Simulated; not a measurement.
# MnO2: magnetic order and moments

Aim, for MnO2: find which magnetic order is lowest.

Program: an electronic-structure code. Level of theory: DFT PBE+U, scalar-relativistic, plane waves, PAW. These are calculated values, not measurements.

## Step 1: The system as given

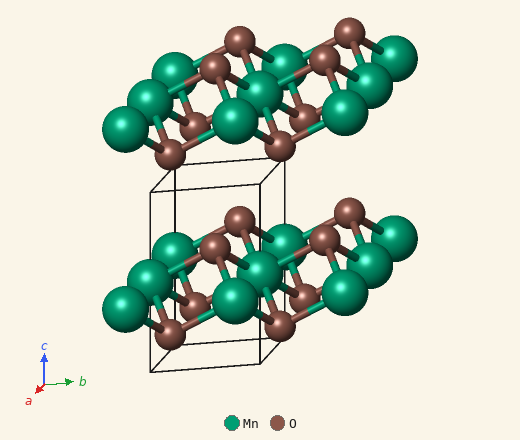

The starting structure, seen slightly off an axis (manganese teal, oxygen brown). 2×2×2 cells are drawn. Atoms on the faces are drawn again on the opposite ones.

As a file:

```cif
data_structure
_symmetry_space_group_name_H-M 'P 1'
_symmetry_Int_Tables_number 1
_cell_length_a 2.8566
_cell_length_b 2.8566
_cell_length_c 4.6014
_cell_angle_alpha 90.000
_cell_angle_beta 90.000
_cell_angle_gamma 120.000
_cell_volume 32.52
loop_
_atom_site_label
_atom_site_type_symbol
_atom_site_fract_x
_atom_site_fract_y
_atom_site_fract_z
_atom_site_occupancy
Mn1 Mn 0.00000 0.00000 0.50000 1
O1 O 0.66667 0.33333 0.29371 1
O2 O 0.33333 0.66667 0.70629 1
```

The structure comes from the Materials Project (structure only); it is used as listed.

## Step 2: The base run, which the others are set against

input.yaml reads:

```yaml
crystal:
  lattice:
    - [2.8565781804, 0.0, 0.0]
    - [-1.4282890902, 2.4738692722, 0.0]
    - [0.0, 0.0, 4.6013740589]
  atoms:
    - { symbol: Mn, position: [0.0, 0.0, 0.5], spin: 3.03 }
    - { symbol: O, position: [0.66666667, 0.33333333, 0.29370743] }
    - { symbol: O, position: [0.33333333, 0.66666667, 0.70629257] }
basis:
  ecutwfc: 420
kpoints:
  mp_grid: { grid: [12, 12, 6] }
hamiltonian:
  xc: pbe
  hubbard: { sites: [{ species: Mn, l: d, u_eff: 3.9 }] }
scf:
  occupations: { method: gaussian, width: 0.02 }
output:
  forces: true
  stress: true
  eigenvalues: true
  populations: true
  write_density: true
  write_potential: true
  elf: true
  volumetric_format: npy
magnetization:
  spin_polarized: true
```

Its results, from an earlier run: -1677.0463 eV/atom at zero smearing, pressure 10.04 GPa, largest force 0.459 eV/Å, gap on the mesh 1.95 eV, site moments Mn +2.75, O -0.09 (×2) μB, in 14 SCF cycles and 20 s.

## Step 3: Relaxing from the start: no spin polarisation

input.yaml reads:

```yaml
crystal:
  lattice:
    - [2.8565781804, 0.0, 0.0]
    - [-1.4282890902, 2.4738692722, 0.0]
    - [0.0, 0.0, 4.6013740589]
  atoms:
    - { symbol: Mn, position: [0.0, 0.0, 0.5] }
    - { symbol: O, position: [0.6666666667, 0.3333333333, 0.29370743] }
    - { symbol: O, position: [0.3333333333, 0.6666666667, 0.70629257] }
basis:
  ecutwfc: 420
kpoints:
  mp_grid: { grid: [12, 12, 6] }
hamiltonian:
  xc: pbe
  hubbard: { sites: [{ species: Mn, l: d, u_eff: 3.9 }] }
scf:
  occupations: { method: gaussian, width: 0.02 }
output:
  forces: true
  stress: true
  eigenvalues: true
relax:
  adjacent_minimum: "off"
  f_tol: 0.01
  max_steps: 60
  cell: { stress_tol: 0.05 }
```

Command:

```bash
> dft run input.yaml --threads 1 --pin off --max-ram 2560MiB --backend cpu --events-out ev --progress --plain --runs-dir out
```

Output:

```text
Warning: RAYON_NUM_THREADS=1 ignored (pool sized by the plan → 1); use --threads N
Mn: projections on atomic orbitals take those of the free atom [Ne] 3s2 3p6 3d5 4s2, of charge +0.00 (hamiltonian.pseudopotentials.projection_atoms); the dataset's partial waves leave at most 9.0e-7 of an orbital's norm unspanned inside its sphere
O: projections on atomic orbitals take those of the free atom [He] 2s2 2p4, of charge +0.00 (hamiltonian.pseudopotentials.projection_atoms); the dataset's partial waves leave at most 1.9e-8 of an orbital's norm unspanned inside its sphere
Engine: dft, aarch64-unknown-linux-gnu
Pseudopotentials: kind: paw
Pseudopotential: Mn, paw, valence charge 15, recommended cutoff 420 eV (normal), Mn.paw
Pseudopotential: O, paw, valence charge 6, recommended cutoff 420 eV (normal), O.paw
Functional definition: PBE
  parameter kappa = 0.804
  parameter beta = 0.06672455060314922
  exchange = pbe_x(kappa = kappa, mu = beta*pi^2/3)
  correlation = pbe_c(beta = beta)
Crystal: 3 atoms, lattice volume = 32.517 Å³
Basis set: ecut = 420 eV, 615 PW (Γ), exchange–correlation on 40×40×64 points (8 copies of the dense FFT grid, shifted against one another)
Bands: 18, of which v1, the nominal top of the filled ones, is band 14 counted from 1 (13 counted from 0)
Symmetry: 12 space group operations
Space group: P-3m1 (ITA 164), of the structure as read, at distance tolerance 3.2e-5 Å
k-points: 100 of 864
Non-local potential: Mn, projectors of the file, l = 0: 3, l = 1: 2, l = 2: 3, l = 3: 1
Non-local potential: O, projectors of the file, l = 0: 2, l = 1: 2, l = 2: 1
PAW form: soft (Blöchl's): semilocal exchange-correlation on the pseudo side does not see the compensation charge
PAW one-centre angular grid: Mn, 590 points (default); XC on 64 Gauss nodes
PAW one-centre angular grid: O, 110 points (default); XC on 64 Gauss nodes
Initial density: superposition of atomic densities (chi_scale 0.1, normalization cell, long waves of neutral atoms under a Hubbard term (reshape's long-wave potential 0.12 eV rms, cloud 2.05 Å wide))
Initial wavefunctions: pseudopotential atomic-orbital guess
Functional: x = pbe(κ = 0.804, μ = 0.2195149727645171), c = pbe(β = 0.06672455060314922)
SCF iter   1: F=—  HF=-5032.275306 eV  |F-HF|=—  |Δ(HF+E_count)|=         —  Δρ=4.55e-1  dr2=7.21e1  ethr=3.10e-3  ⟨swp⟩=5.3  Hψ=7873  notcnv=0
preconditioner: auto → LDOS  [metal: Δε(μ)=0.009 eV  Ē_g=9.984 eV  σ=0.020 eV  W_gap=0.24  n_scr=8 (ndim 8)  ℏωp=28.4 eV  f_vac=0.097  D(μ)=1.58/eV (n_scr^D=22)  β→1.0]
SCF iter   2: F=—  HF=-5059.342846 eV  |F-HF|=—  |Δ(HF+E_count)|=    2.71e1  Δρ=7.80e-1  dr2=1.38e2  ethr=3.10e-3  ⟨swp⟩=7.3  Hψ=7451  notcnv=0  defer=48
SCF iter   3: F=—  HF=-5040.630233 eV  |F-HF|=—  |Δ(HF+E_count)|=    1.87e1  Δρ=5.25e-1  dr2=6.38e1  ethr=3.10e-3  ⟨swp⟩=4.4  Hψ=5293  notcnv=0  defer=43
SCF iter   4: F=—  HF=-5027.940663 eV  |F-HF|=—  |Δ(HF+E_count)|=    1.27e1  Δρ=7.92e-2  dr2=7.44e-1  ethr=3.10e-3  ⟨swp⟩=4.3  Hψ=5879  notcnv=0  defer=36
SCF iter   5: F=—  HF=-5028.232268 eV  |F-HF|=—  |Δ(HF+E_count)|=   2.92e-1  Δρ=7.73e-2  dr2=9.73e-1  ethr=2.76e-3  ⟨swp⟩=3.9  Hψ=4235  notcnv=0  defer=26
SCF iter   6: F=—  HF=-5028.182122 eV  |F-HF|=—  |Δ(HF+E_count)|=   5.01e-2  Δρ=3.51e-2  dr2=3.09e-1  ethr=2.76e-3  ⟨swp⟩=2.1  Hψ=2947  notcnv=0  defer=26
SCF iter   7: F=—  HF=-5028.277951 eV  |F-HF|=—  |Δ(HF+E_count)|=   9.58e-2  Δρ=3.84e-2  dr2=5.07e-1  ethr=1.14e-3  ⟨swp⟩=3.5  Hψ=3145  notcnv=0  defer=26
SCF iter   8: F=—  HF=-5028.244781 eV  |F-HF|=—  |Δ(HF+E_count)|=   3.32e-2  Δρ=1.54e-2  dr2=8.16e-2  ethr=1.14e-3  ⟨swp⟩=2.2  Hψ=2412  notcnv=0  defer=27
SCF iter   9: F=—  HF=-5028.239160 eV  |F-HF|=—  |Δ(HF+E_count)|=   5.62e-3  Δρ=7.84e-3  dr2=2.04e-2  ethr=3.02e-4  ⟨swp⟩=2.1  Hψ=2619  notcnv=0  defer=31
SCF iter  10: F=—  HF=-5028.237125 eV  |F-HF|=—  |Δ(HF+E_count)|=   2.03e-3  Δρ=5.67e-4  dr2=4.56e-5  ethr=7.56e-5  ⟨swp⟩=2.4  Hψ=2256  notcnv=0  defer=31
SCF iter  11: F=—  HF=-5028.237143 eV  |F-HF|=—  |Δ(HF+E_count)|=   1.76e-5  Δρ=2.09e-4  dr2=5.62e-6  ethr=1.69e-7  ⟨swp⟩=2.9  Hψ=3165  notcnv=0  defer=31
SCF iter  12: F=—  HF=-5028.237149 eV  |F-HF|=—  |Δ(HF+E_count)|=   6.37e-6  Δρ=1.60e-4  dr2=6.75e-6  ethr=2.08e-8  ⟨swp⟩=1.9  Hψ=2422  notcnv=0  defer=31
SCF iter  13: F=—  HF=-5028.237149 eV  |F-HF|=—  |Δ(HF+E_count)|=   1.23e-8  Δρ=3.58e-5  dr2=3.62e-7  ethr=2.08e-8  ⟨swp⟩=2.0  Hψ=1973  notcnv=0  defer=31
SCF iter  14: F=-5028.237149 eV  HF=-5028.237149 eV  |F-HF|=1.79e-9  |Δ(HF+E_count)|=   3.16e-8  Δρ=6.96e-6  dr2=8.95e-9  ethr=3.70e-10  ⟨swp⟩=6.8  Hψ=8446  notcnv=0
SCF 1 converged in 14 iterations: F = -5028.237149 eV  dr2 = 8.95e-9
relax step   1: F+E_penalty+E_count = -5028.23714903 eV  Δ(F+E_penalty+E_count) = +0.000e0 eV  max|allowed force component| = 5.221e-3 eV/Å  Δτ_max = 0.0000 Å  P = +0.534 GPa  Ω = 32.517 Å³  (14 SCF iters, dr2 threshold 1.00e-7 eV, accepted)
[... from here on, the SCF cycles and remarks between the steps are left out ...]
relax step   2: F+E_penalty+E_count = -5028.23943822 eV  Δ(F+E_penalty+E_count) = -2.289e-3 eV  max|allowed force component| = 3.904e-2 eV/Å  Δτ_max = 0.0314 Å  P = +0.071 GPa  Ω = 33.602 Å³  energy of the carried Pulay correction = -5.297e-3 eV  (8 SCF iters, dr2 threshold 3.00e-7 eV, accepted)
relax step   3: F+E_penalty+E_count = -5028.23905129 eV  Δ(F+E_penalty+E_count) = +3.869e-4 eV  max|allowed force component| = 2.764e-2 eV/Å  Δτ_max = 0.0048 Å  P = +0.028 GPa  Ω = 33.800 Å³  energy of the carried Pulay correction = -6.268e-3 eV  (7 SCF iters, dr2 threshold 3.00e-7 eV, accepted)
relax step   4: F+E_penalty+E_count = -5028.23899793 eV  Δ(F+E_penalty+E_count) = +5.336e-5 eV  max|allowed force component| = 3.867e-2 eV/Å  Δτ_max = 0.0035 Å  P = -0.473 GPa  Ω = 33.808 Å³  energy of the carried Pulay correction = -6.314e-3 eV  (7 SCF iters, dr2 threshold 1.54e-7 eV, rejected (line search))
relax step   5: F+E_penalty+E_count = -5028.23924142 eV  Δ(F+E_penalty+E_count) = -1.901e-4 eV  max|allowed force component| = 7.394e-3 eV/Å  Δτ_max = 0.0017 Å  P = -0.047 GPa  Ω = 33.777 Å³  energy of the carried Pulay correction = -6.168e-3 eV  (10 SCF iters, accepted)
relax step   6: F+E_penalty+E_count = -5028.23940508 eV  Δ(F+E_penalty+E_count) = -1.637e-4 eV  max|allowed force component| = 2.228e-3 eV/Å  Δτ_max = 0.0010 Å  P = +0.032 GPa  Ω = 33.745 Å³  energy of the carried Pulay correction = -6.027e-3 eV  (8 SCF iters, dr2 threshold 2.72e-8 eV, accepted)
relax step   7: F+E_penalty+E_count = -5028.24894830 eV  Δ(F+E_penalty+E_count) = -9.543e-3 eV  max|allowed force component| = 3.751e-3 eV/Å  Δτ_max = 0.0000 Å  P = +0.496 GPa  Ω = 33.745 Å³  stress off target by 9.71e-1 GPa  SCF on the basis re-selected at this cell (its energy is not comparable with the rows above)  (10 SCF iters)
relax step   8: F+E_penalty+E_count = -5028.24833426 eV  Δ(F+E_penalty+E_count) = +6.140e-4 eV  max|allowed force component| = 8.995e-3 eV/Å  Δτ_max = 0.0174 Å  P = +0.342 GPa  Ω = 34.404 Å³  energy of the carried Pulay correction = -3.439e-3 eV  (8 SCF iters, dr2 threshold 3.00e-7 eV, accepted)
relax step   9: F+E_penalty+E_count = -5028.24593110 eV  Δ(F+E_penalty+E_count) = +2.403e-3 eV  max|allowed force component| = 3.772e-2 eV/Å  Δτ_max = 0.0103 Å  P = -0.394 GPa  Ω = 34.922 Å³  energy of the carried Pulay correction = -6.446e-3 eV  (8 SCF iters, dr2 threshold 3.00e-7 eV, accepted)
relax step  10: F+E_penalty+E_count = -5028.24562756 eV  Δ(F+E_penalty+E_count) = +3.035e-4 eV  max|allowed force component| = 5.228e-3 eV/Å  Δτ_max = 0.0041 Å  P = +0.033 GPa  Ω = 34.989 Å³  energy of the carried Pulay correction = -6.876e-3 eV  (7 SCF iters, dr2 threshold 3.00e-7 eV, accepted)
relax step  11: F+E_penalty+E_count = -5028.25417492 eV  Δ(F+E_penalty+E_count) = -8.547e-3 eV  max|allowed force component| = 6.737e-3 eV/Å  Δτ_max = 0.0000 Å  P = +0.187 GPa  Ω = 34.989 Å³  stress off target by 5.25e-1 GPa  SCF on the basis re-selected at this cell (its energy is not comparable with the rows above)  (10 SCF iters)
relax step  12: F+E_penalty+E_count = -5028.25300549 eV  Δ(F+E_penalty+E_count) = +1.169e-3 eV  max|allowed force component| = 1.823e-3 eV/Å  Δτ_max = 0.0106 Å  P = +0.094 GPa  Ω = 35.428 Å³  energy of the carried Pulay correction = -2.165e-3 eV  (8 SCF iters, dr2 threshold 3.00e-7 eV, accepted)
relax step  13: F+E_penalty+E_count = -5028.25085640 eV  Δ(F+E_penalty+E_count) = +2.149e-3 eV  max|allowed force component| = 4.498e-3 eV/Å  Δτ_max = 0.0111 Å  P = +0.035 GPa  Ω = 35.882 Å³  energy of the carried Pulay correction = -4.633e-3 eV  (8 SCF iters, dr2 threshold 1.57e-7 eV, accepted)
relax step  14: F+E_penalty+E_count = -5028.25624258 eV  Δ(F+E_penalty+E_count) = -5.386e-3 eV  max|allowed force component| = 5.570e-3 eV/Å  Δτ_max = 0.0000 Å  P = +0.101 GPa  Ω = 35.882 Å³  stress off target by 3.11e-1 GPa  SCF on the basis re-selected at this cell (its energy is not comparable with the rows above)  (10 SCF iters)
relax step  15: F+E_penalty+E_count = -5028.25447697 eV  Δ(F+E_penalty+E_count) = +1.766e-3 eV  max|allowed force component| = 6.214e-3 eV/Å  Δτ_max = 0.0112 Å  P = +0.060 GPa  Ω = 36.354 Å³  energy of the carried Pulay correction = -2.269e-3 eV  (8 SCF iters, dr2 threshold 2.41e-7 eV, accepted)
relax step  16: F+E_penalty+E_count = -5028.25367229 eV  Δ(F+E_penalty+E_count) = +8.047e-4 eV  max|allowed force component| = 1.144e-3 eV/Å  Δτ_max = 0.0035 Å  P = +0.003 GPa  Ω = 36.518 Å³  energy of the carried Pulay correction = -3.109e-3 eV  (8 SCF iters, dr2 threshold 3.61e-8 eV, accepted)
relax step  17: F+E_penalty+E_count = -5028.25704539 eV  Δ(F+E_penalty+E_count) = -3.373e-3 eV  max|allowed force component| = 1.982e-3 eV/Å  Δτ_max = 0.0000 Å  P = +0.040 GPa  Ω = 36.518 Å³  stress off target by 1.78e-1 GPa  SCF on the basis re-selected at this cell (its energy is not comparable with the rows above)  (10 SCF iters)
relax step  18: F+E_penalty+E_count = -5028.25571103 eV  Δ(F+E_penalty+E_count) = +1.334e-3 eV  max|allowed force component| = 4.435e-4 eV/Å  Δτ_max = 0.0075 Å  P = +0.011 GPa  Ω = 36.852 Å³  energy of the carried Pulay correction = -1.555e-3 eV  (8 SCF iters, dr2 threshold 7.89e-8 eV, accepted)
relax step  19: F+E_penalty+E_count = -5028.25518548 eV  Δ(F+E_penalty+E_count) = +5.256e-4 eV  max|allowed force component| = 5.928e-5 eV/Å  Δτ_max = 0.0025 Å  P = +0.004 GPa  Ω = 36.962 Å³  energy of the carried Pulay correction = -2.093e-3 eV  (11 SCF iters, accepted)
relax step  20: F+E_penalty+E_count = -5028.25741583 eV  Δ(F+E_penalty+E_count) = -2.230e-3 eV  max|allowed force component| = 4.740e-4 eV/Å  Δτ_max = 0.0000 Å  P = +0.027 GPa  Ω = 36.962 Å³  stress off target by 1.08e-1 GPa  SCF on the basis re-selected at this cell (its energy is not comparable with the rows above)  (9 SCF iters)
relax step  21: F+E_penalty+E_count = -5028.25627330 eV  Δ(F+E_penalty+E_count) = +1.143e-3 eV  max|allowed force component| = 1.791e-3 eV/Å  Δτ_max = 0.0062 Å  P = +0.018 GPa  Ω = 37.237 Å³  energy of the carried Pulay correction = -1.248e-3 eV  (8 SCF iters, dr2 threshold 2.94e-8 eV, accepted)
relax step  22: F+E_penalty+E_count = -5028.25604468 eV  Δ(F+E_penalty+E_count) = +2.286e-4 eV  max|allowed force component| = 8.132e-4 eV/Å  Δτ_max = 0.0010 Å  P = +0.006 GPa  Ω = 37.286 Å³  energy of the carried Pulay correction = -1.479e-3 eV  (10 SCF iters, accepted)
relax step  23: F+E_penalty+E_count = -5028.25763326 eV  Δ(F+E_penalty+E_count) = -1.589e-3 eV  max|allowed force component| = 1.112e-3 eV/Å  Δτ_max = 0.0000 Å  P = +0.022 GPa  Ω = 37.286 Å³  stress off target by 8.10e-2 GPa  SCF on the basis re-selected at this cell (its energy is not comparable with the rows above)  (9 SCF iters)
relax step  24: F+E_penalty+E_count = -5028.25711896 eV  Δ(F+E_penalty+E_count) = +5.143e-4 eV  max|allowed force component| = 4.582e-4 eV/Å  Δτ_max = 0.0027 Å  P = +0.012 GPa  Ω = 37.412 Å³  energy of the carried Pulay correction = -5.577e-4 eV  (8 SCF iters, dr2 threshold 1.64e-8 eV, accepted)
relax step  25: F+E_penalty+E_count = -5028.25663547 eV  Δ(F+E_penalty+E_count) = +4.835e-4 eV  max|allowed force component| = 6.005e-4 eV/Å  Δτ_max = 0.0024 Å  P = +0.004 GPa  Ω = 37.520 Å³  energy of the carried Pulay correction = -1.052e-3 eV  (11 SCF iters, accepted)
relax step  26: F+E_penalty+E_count = -5028.25772340 eV  Δ(F+E_penalty+E_count) = -1.088e-3 eV  max|allowed force component| = 1.920e-4 eV/Å  Δτ_max = 0.0000 Å  P = +0.014 GPa  Ω = 37.520 Å³  stress off target by 4.68e-2 GPa  SCF on the basis re-selected at this cell (its energy is not comparable with the rows above)  (9 SCF iters)
basis re-selected at this cell: Δ(F+E_penalty+E_count) = -1.088e-3 eV, ΔP = +0.010 GPa vs the last step (what re-selecting the basis moved, of the pressure what is left beyond the Pulay correction that the steps carried, after the strain that the cell walked since its last selection, with what the two solves' SCF thresholds leave and, on support functions, any second-order correction that the steps lacked; it is no measure of the basis error at this ecutwfc). This SCF's stress stands 4.68e-2 GPa from its target on what of the cell is left free (relax.cell.stress_tol is 5.00e-2 GPa) and its largest allowed force component is 1.92e-4 eV/Å (relax.f_tol is 1.00e-2 eV/Å): within both
SCF converged after 9 iterations
Free energy (F): -5028.257723 eV
Harris-Foulkes:  -5028.257723 eV  (|F-HF|=0.00e0)
Internal energy: -5028.257081 eV  (E = F + TS)
E sigma→0 (E₀):  -5028.257402 eV
Entropy (-TS):   -0.000643 eV (-0.214 meV/atom)
Fermi energy:    5.542883 eV
--- Per-component energies (eV) ---
  E_band       = -415.404670
  E_kinetic    = 650.100712
  E_local      = -4416.081308  (includes V_loc(G=0)·N_el)
  E_nonlocal   = 331.984785
  E_hartree    = 1856.222278
  E_xc         = -260.389787
  E_vxc        = -332.698761  (∫ρ·V_xc dr)
  E_hubbard    = 3.368388  (on-site DFT+U / exact-exchange correction)
  E_vhub       = -3.464863  (the Hubbard potential's part of the band-sum identity)
  E_paw        = -1608.981758  (= ΣΔE_a)
  E_vpaw       = -357.694496  (= ΣTr[D̂ρ^β])
  E_aug_tail   = 0.004781  (compensation charges beyond the density's cutoff)
  E_ewald      = -1584.485171
  E_smearing   = -0.000643  (= −TS)
  E_closure    = 0.000000  (closes the sum)
  Σ components = -5028.257723   (vs F -5028.257723, Δ=0.00e0)
--- Forces (eV/Å), atoms counted from 1 ---
  atom   1  Mn     0.00000000     0.00000000     0.00000000
  atom   2  O     -0.00000000     0.00000000     0.00019203
  atom   3  O      0.00000000     0.00000000    -0.00019203
  max |Σ_I F_I| component: 6.46e-27 eV/Å
--- Stress (GPa, compression-positive) ---
       -0.002404       0.000000       0.000000
       -0.000000      -0.002404       0.000000
        0.000000       0.000000       0.046828
  P = ⅓ Tr σ = 0.0140 GPa (0.140 kbar)
--- Band table (eV; the first three rows and the last of 100) ---
  k-point 0: bands = ["-74.0592", "-43.3258", "-42.4356", "-42.4356", "-13.5770", "-11.5257", "0.5447", "0.8045", "0.8045", "3.8522", "3.8522", "4.2952", "4.4728", "4.4728", "7.4911", "9.8376", "9.8376", "12.6087"]
  k-point 1: bands = ["-74.0592", "-43.3258", "-42.4356", "-42.4356", "-13.5717", "-11.5351", "0.6080", "0.8050", "0.8050", "3.8520", "3.8520", "4.1609", "4.4714", "4.4714", "7.5234", "9.8395", "9.8395", "12.8559"]
  k-point 2: bands = ["-74.0591", "-43.3258", "-42.4356", "-42.4356", "-13.5608", "-11.5540", "0.7457", "0.8061", "0.8061", "3.8516", "3.8516", "3.8913", "4.4687", "4.4687", "7.5811", "9.8434", "9.8434", "13.5065"]
  k-point 99: bands = ["-74.0364", "-43.2925", "-42.5617", "-42.5617", "-11.8324", "-11.8324", "-0.0165", "-0.0165", "1.1215", "2.8821", "2.8821", "2.9435", "5.7068", "5.7068", "6.3759", "9.0709", "9.0709", "18.5995"]
Occupation matrices written to <dir>
--- Relaxed structure (19 steps of the walk, 18 accepted, 7 SCFs on fresh bases) ---
  F+E_penalty+E_count = -5028.25772340 eV   max|allowed force component| = 1.920e-4 eV/Å   (the final SCF, on the basis selected at the relaxed cell)
  cell:  # Å, volume = 37.5204 Å³
    - [2.8479172664690267, 4.596407581128472e-34, 4.4814973916002596e-33]
    - [-1.4239586332345133, 2.4663687006385135, 4.924341620728222e-33]
    - [7.218792744376376e-33, 1.3327001989617926e-32, 5.341728944825663]
  atoms:
    - { symbol: Mn, position: [-7.01690085608127e-34, 2.7558684424902325e-34, 0.49999999999999994] }
    - { symbol: O, position: [0.6666666666666666, 0.33333333333333326, 0.32067117568960596] }
    - { symbol: O, position: [0.33333333333333326, 0.6666666666666665, 0.679328824310394] }
```

Run time: 2.6 min. Hardware: 1 thread of Arm Neoverse V1, shared host; peak memory 0.39 GiB.

Step by step:

```csv
step,E - E(step 1) (eV/cell),largest force component (eV/Å),pressure (GPa),volume (Å³)
1,0.0000,0.0052,0.53,32.52
2,-0.0023,0.0390,0.07,33.60
3,-0.0019,0.0276,0.03,33.80
4,-0.0018,0.0387,-0.47,33.81
5,-0.0021,0.0074,-0.05,33.78
6,-0.0023,0.0022,0.03,33.74
7,-0.0118,0.0038,0.50,33.74
8,-0.0112,0.0090,0.34,34.40
9,-0.0088,0.0377,-0.39,34.92
10,-0.0085,0.0052,0.03,34.99
11,-0.0170,0.0067,0.19,34.99
12,-0.0159,0.0018,0.09,35.43
13,-0.0137,0.0045,0.03,35.88
14,-0.0191,0.0056,0.10,35.88
15,-0.0173,0.0062,0.06,36.35
16,-0.0165,0.0011,0.00,36.52
17,-0.0199,0.0020,0.04,36.52
18,-0.0186,0.0004,0.01,36.85
19,-0.0180,0.0001,0.00,36.96
20,-0.0203,0.0005,0.03,36.96
21,-0.0191,0.0018,0.02,37.24
22,-0.0189,0.0008,0.01,37.29
23,-0.0205,0.0011,0.02,37.29
24,-0.0200,0.0005,0.01,37.41
25,-0.0195,0.0006,0.00,37.52
26,-0.0206,0.0002,0.01,37.52
```

Step 1 is the start. Steps 7, 11, 14, 17, 20, 23, 26 each repeat the geometry before them on a plane-wave basis chosen anew, so the energy can jump there without any move. Step 4 was tried and not accepted. The walk judges its steps with a correction for the finite basis (Pulay term) that this column leaves out, so accepted steps can climb here and lower ones be refused.

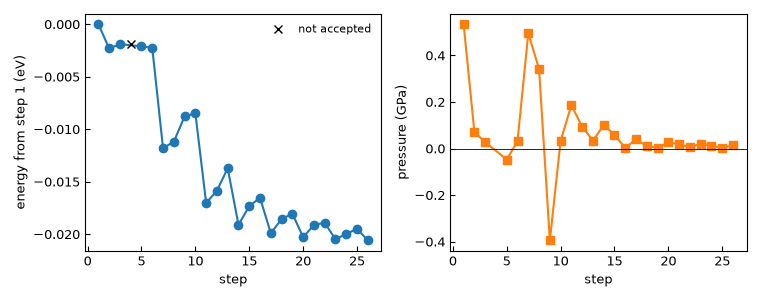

Energy and pressure along the relaxation.

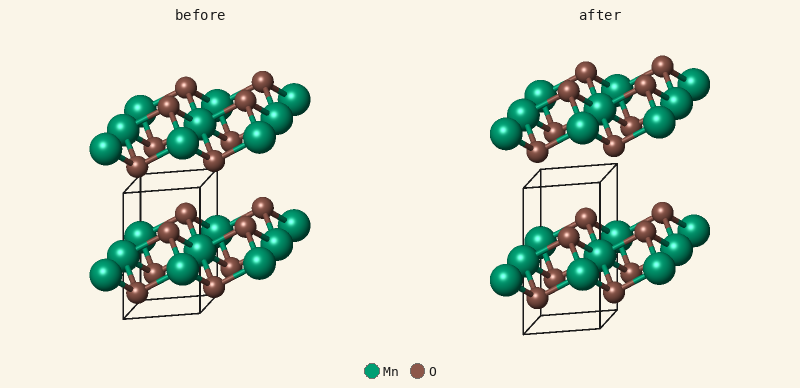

Before and after, at one scale.

|  | before | after | change |
| --- | --- | --- | --- |
| a (Å) | 2.857 | 2.848 | -0.3 % |
| b (Å) | 2.857 | 2.848 | -0.3 % |
| c (Å) | 4.601 | 5.342 | +16.1 % |
| volume (Å³/atom) | 10.84 | 12.51 | +15.4 % |
| shortest distance (Å) | 1.903 | 1.903 | 0.0 % |
| space group (0.01 Å) | P-3m1 | P-3m1 | same |

The end holds layers, chains or molecules that no bond joins, and this functional has no dispersion term, so the space between them comes out too large.

The run keeps the 12 symmetry operations of the start, so it could not have lowered the symmetry.

Result: -1676.0858 eV/atom at zero smearing, volume 12.51 Å³/atom and no gap on the mesh. The log warns that the count of filled bands differs between k-points.

[end of part 1 of 3]
